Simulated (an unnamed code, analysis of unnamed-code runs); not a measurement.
# Na_i (8-fold void) in NaF (Fm-3m), charge −1, part 2 of 2

How does the lattice of NaF (Fm-3m) respond to Na_i (8-fold void) at charge −1, and which states lie at the filling edge? The model is a cell of 54 host atoms with 1 Na put in.

unnamed code; plane-wave PAW DFT, PBEsol; relaxation and single points of a defect supercell at fixed charge in a uniform background.

So far: Starting point; Geometry, PBEsol.

### Step 3. Single point

Level of this step: plane-wave PAW DFT, PBEsol; single point of a charged defect supercell on the structure relaxed with PBEsol; PAW set soft_1 (unnamed code).

This run also reports how far each state near the gap is spread.

Input file qm1.point/input.yaml:

```yaml
crystal:
  checkpoint: "../qm1.relax_smeared.run"
  host: checkpoint
total_charge: -1
basis:
  ecutwfc: 420
  xc_grid: 2
hamiltonian:
  xc: pbesol
  pseudopotentials: { kind: paw, paw: { folder: soft_1 }, xc_functional: pbe }
kpoints:
  mp_grid: { grid: [1, 1, 1] }
scf:
  occupations: { method: fermi_dirac, width: 0.01 }
  max_iter: 100
output:
  forces: true
  eigenvalues: true
  charged_corrections:
    epsilon: 1.89
    static_epsilon: 5.29
    defect_position: [0.25, 0.25, 0.916667]
  eigenstates: { localisation: true }
  populations: true
  band_densities: [{ bands: [v1, v1] }, { bands: [c1, c1] }]
  write_density: true
  write_potential: true
  volumetric_format: npy
  elf: true
checkpoint:
  read: "../qm1.relax_smeared.run"
  write: "../qm1.point.run"
  compress: false
  write_wavefunctions: false
  write_every: 100000
```

On the command line:

```console
$ dft run input.yaml --threads 4 --pin off --max-ram 11304MiB --backend cpu --events-out ev --progress --plain --runs-dir out
```

Numbers of over 12 decimals in the logs are rounded to 6 here.

What it wrote:

```text
[...]
crystal.checkpoint: the structure is that of <dir>, a `relax` run, at its step 5: its result, under pbesol at a charge of -1 e; 55 atoms read, 0 with a starting moment; crystal.structure_sha256 for this input is
[...]
Crystal: 55 atoms, lattice volume = 669.009 Å³
Basis set: ecut = 420 eV, 13107 PW (Γ), exchange–correlation on 144×144×144 points (8 copies of the dense FFT grid, shifted against one another)
Bands: 276, of which v1, the nominal top of the filled ones, is band 221 counted from 1 (220 counted from 0)
Symmetry: 1 space group operations
[...]
k-points: 1
[...]
SCF iter   1: F=—  HF=-62996.437308 eV  |F-HF|=—  |Δ(HF+E_count)|=         —  Δρ=1.83e-6  dr2=1.34e-8  ethr=9.56e-12  ⟨swp⟩=4.0  Hψ=674  notcnv=0
[...]
SCF iter   2: F=-62996.437308 eV  HF=-62996.437308 eV  |F-HF|=1.35e-9  |Δ(HF+E_count)|=  1.31e-10  Δρ=6.47e-7  dr2=2.51e-9  ethr=3.02e-12  ⟨swp⟩=7.0  Hψ=1290  notcnv=0
SCF 1 converged in 2 iterations: F = -62996.437308 eV  dr2 = 2.51e-9
[...]
SCF converged after 2 iterations
Free energy (F): -62996.437308 eV
[...]
Internal energy: -62996.437308 eV  (E = F + TS)
E sigma→0 (E₀):  -62996.437308 eV
Fermi energy:    8.345558 eV
[...]
--- Forces (eV/Å), atoms counted from 1 ---
  atom   1  Na    -0.00000923     0.00003801     0.00084172
  atom   2  F      0.00187752     0.00558663    -0.00079422
  [... 3 atoms left out ...]
  atom   6  F     -0.00044036    -0.00403058    -0.00265231
  atom   7  Na    -0.00524425     0.00157186     0.00544676
  [... 4 atoms left out ...]
  atom  12  F      0.00509768    -0.00151203     0.00090686
  [... 6 atoms left out ...]
  atom  19  Na     0.00662727    -0.00481049     0.00526601
  [... 1 atom left out ...]
  atom  21  Na     0.00046323     0.00061661    -0.00066857
  [... 2 atoms left out ...]
  atom  24  F     -0.00050223     0.00519426     0.00393933
  atom  25  Na    -0.00731930    -0.00685849    -0.00692252
  [... 3 atoms left out ...]
  atom  29  Na     0.00158450     0.00255102    -0.00297775
  [... 25 atoms left out ...]
  atom  55  Na    -0.00124590     0.00525460    -0.00080305
  max |Σ_I F_I| component: 1.00e-5 eV/Å
--- Charged-cell corrections in eV (Makov–Payne, q = -1.000 e, ε = 1.890 of the electrons, 5.290 with the ions) ---
[...]
E_corr1          = +1.258024  (monopole, q²α_M/2εL)
  F Makov-Payne    = n/a  (the rows are of the electrons' constant alone; dft place-levels tells what screens the charge)
[...]
--- Band table (eV) ---
[...]
--- Löwdin populations: 55 sites ---
  site symbol       q [e]
     0     Na      8.2642
     1      F      7.7500
  [... 3 atoms left out ...]
     5      F      7.7500
     6     Na      8.2847
  [... 4 atoms left out ...]
    11      F      7.7500
  [... 6 atoms left out ...]
    18     Na      8.2843
  [... 1 atom left out ...]
    20     Na      8.2644
  [... 2 atoms left out ...]
    23      F      7.7500
    24     Na      8.2849
  [... 3 atoms left out ...]
    28     Na      8.2842
  [... 25 atoms left out ...]
    54     Na      8.3033
  spilling = 0.002912 (of n_electrons = 442.000000)
--- Band densities, each state counted as filled ---
  window                                       electrons  max residual (eV)  cut levels
  bands: [v1, v1]                               2.000000             2.2e-9           0
  bands: [c1, c1]                               2.000000             2.4e-5           0
```

Run time: 3.8 s. Hardware: 4 threads of Arm Neoverse V1, shared host; peak memory 0.86 GiB.

States next to the filling edge at the first k-point, on the run's own zero (eigenstates.tsv). The participation number counts the atoms that a state is spread over, of 55; bands count from 0.

```
spin  band  energy (eV)  occupation  participation  largest share on  share
both   215        0.893        2.00            9.4               F40   0.16
both   216        0.893        2.00           10.6               F42   0.17
both   217        1.034        2.00           16.9               F50   0.11
both   218        1.034        2.00           16.6               F52   0.12
both   219        1.034        2.00           17.3               F46   0.11
both   220        7.030        2.00           52.0              Na25   0.03
both   221        9.661        0.00           29.0              Na55   0.09
both   222        9.817        0.00           29.1              Na25   0.05
both   223        9.825        0.00           30.9              Na19   0.07
both   224        9.826        0.00           31.4              Na29   0.07
both   225       10.062        0.00           27.9               F26   0.11
```

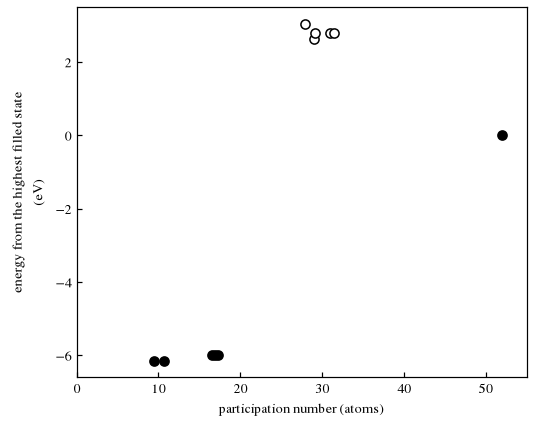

States next to the filling edge at the first k-point: energy against spread. Filled marks are occupied, open marks empty.

Under PBEsol at the zone centre alone, the highest filled state is spread over 52 of 55 atoms, and the lowest empty one, 2.63 eV above it, is spread over 29 of 55 atoms.

Valence electrons by atom (Löwdin), nearest atoms first, with the excess over far atoms of the same element, which can also hold differences between inequivalent host sites (the log counts sites from 0):

```
atom  distance from the centre (Å)  electrons  excess
Na55                          0.01      8.303   0.043
  F2                          2.06      7.750   0.001
  F6                          2.07      7.750   0.001
 F24                          2.07      7.750   0.001
 F12                          2.08      7.750   0.001
Na19                          2.40      8.284   0.024
 Na7                          2.41      8.285   0.025
Na25                          2.41      8.285   0.025
```

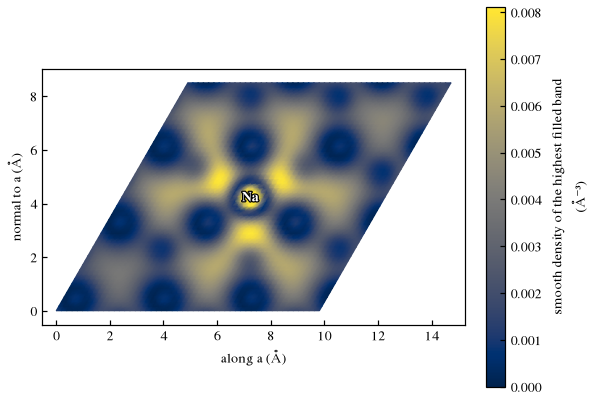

Smooth density of the highest filled band in the ac plane at fractional y = 0.250, through the centre, with atoms of Na within 0.45 Å of it.

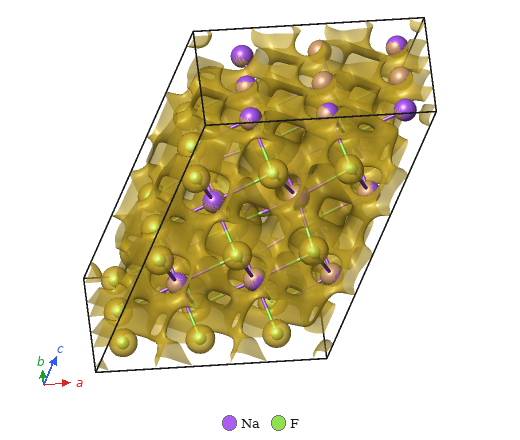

Surface of smooth density of the highest filled band = 0.003 Å⁻³, which holds about 70 % of the integral of its size. Bonds to atoms that aren't drawn are left out.

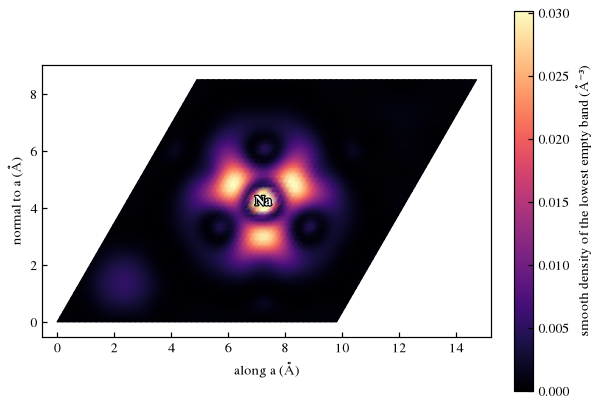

Smooth density of the lowest empty band in the ac plane at fractional y = 0.250, through the centre, with atoms of Na within 0.45 Å of it.

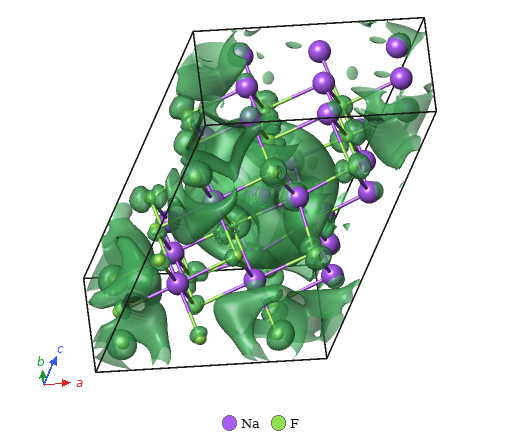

Surface of smooth density of the lowest empty band = 0.0039 Å⁻³, which holds about 70 % of the integral of its size. Bonds to atoms that aren't drawn are left out.

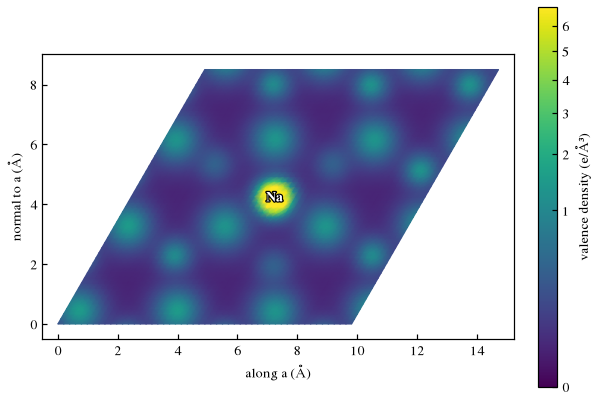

Valence density in the ac plane at fractional y = 0.250, through the centre, with atoms of Na within 0.45 Å of it. It is the smooth field of the valence electrons, not physical close to the nuclei. The colour scale is stretched toward low values.

From the caveats of place-levels on the PBEsol run of this state at the zone centre alone, each cut to its opening words:

- charge −1: it parts from the run at its places by a charge that spreads by about 2.8 Å along one vector (1.4 Å or more is wide), by its potential at epsilon 1.89, taken [...]
- charge −1: its only k-point is the zone centre, where a defect's energies can be off by tenths of an eV or more
- charge −1: its alignment with the host at atomic sites is doubtful: the mean over the far sites moves by -0.1800 eV from their farther parts to their nearer, more than [...]
- charge −1: its displacements don't fall off away from the defect: farther atoms stand 0.023 Å off the host's places

### Step 4. Outcome

* charge: −1
* total moment: none, the run has no spin polarisation
* energy gained in the first finished relaxation of this state as set up: 2.45 eV, from the start as set up
* largest displacement from the places given at the start: 0.41 Å
* neighbours of Na55: F 2.07, F 2.07, F 2.07, F 2.07, Na 2.41, Na 2.41, Na 2.41, Na 2.41 Å
* highest filled state at the first k-point: spread over 52 of 55 atoms
* lowest empty state at the first k-point: 2.63 eV above it, spread over 29 of 55 atoms

**Reading.** At charge −1 the cell relaxes by 2.45 eV from its start (a figure that depends in part on that start) in its first finished relaxation; after the last one (PBEsol) atoms stand up to 0.41 Å from the places given at the start; at the first k-point the highest filled state is spread over 52 of 55 atoms and the lowest empty one lies 2.63 eV above it. place-levels (PBEsol) holds charge −1 at 0 μB, and puts (0/−1) at 6.24 eV above the valence top, with a gap of 6.20 eV. The energy fell by 2.452 eV from the randomly displaced start; against the sites as typed, Na25 ends farthest off, by 0.41 Å, once the mean shift is taken out. Against a neutral run at the same places, place-levels reads the difference in charge as wide (2.85 Å where it is widest against the cell, wide from 1.39 Å); the carrier so read can be that of either run. Limits: sampling at the zone centre alone can move energies of charged and open-shell states by tenths of an eV or more in cells of this size; PBEsol makes the gap too small and tends to spread out bound carriers.

[Logs are printed without paths, hosts, clocks, repeated set-up lines and the standing remarks that a program may print on its own settings, such as how far it seeks lower states.]

[Hosts, paths, dates, database ids (printed as entryN), source tags and the programs' standing remarks are cut or masked in the printed files.]

[A defect's name tells the site on which it was built; relaxed atoms can leave that site.]

[For some hosts the program warned that the k-mesh of the response run may be too coarse for force constants and the static dielectric constant; such warnings are not shown here.]
